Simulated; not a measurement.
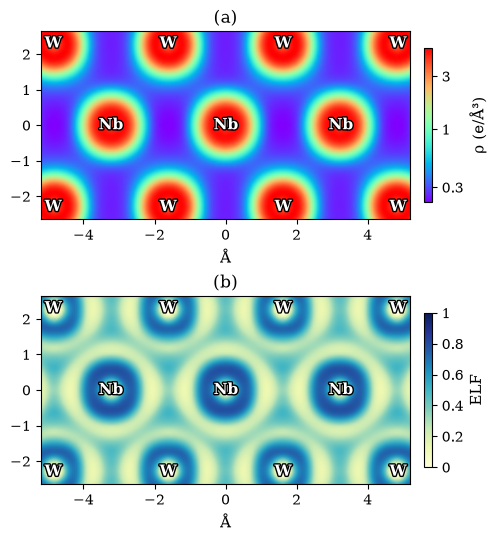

NbW. (a) valence pseudo-density; (b) electron localisation function on the (010) plane of the conventional cell.

Space group Cmmm; a structure from a database of computed crystals, not necessarily the ambient phase; started from the NbW prototype, which need not be the ambient phase; computed pressure about −2 GPa in this cell.

The calculation used DFT r2SCAN, spin-orbit coupling, plane waves, PAW.

Core electrons are frozen (PAW), and the valence fields are smoothed inside the atomic spheres.

**What do the fields say about this system?**

- Atoms in the plane: Nb and W.
- Nb–W (2.81 Å): ρ is about 0.34 e/Å³ halfway; the ELF is about 0.30 at the midpoint.
- Between the atoms the lowest density in this plane is 0.22 e/Å³.
- The features right at Nb and W lie inside the PAW spheres, where the map follows smoothed inner orbitals and isn't to be read closely.

**Does the calculation give a band gap?**

It is metallic or semimetallic at this level of theory: no gap opens.

Timing: the r2SCAN single point with spin-orbit coupling behind this (2 atoms in its input) took 98 s on 4 threads of Arm Neoverse V1, with a peak memory of 1.4 GiB. The host was shared, so the time is rough. The program was a development build.
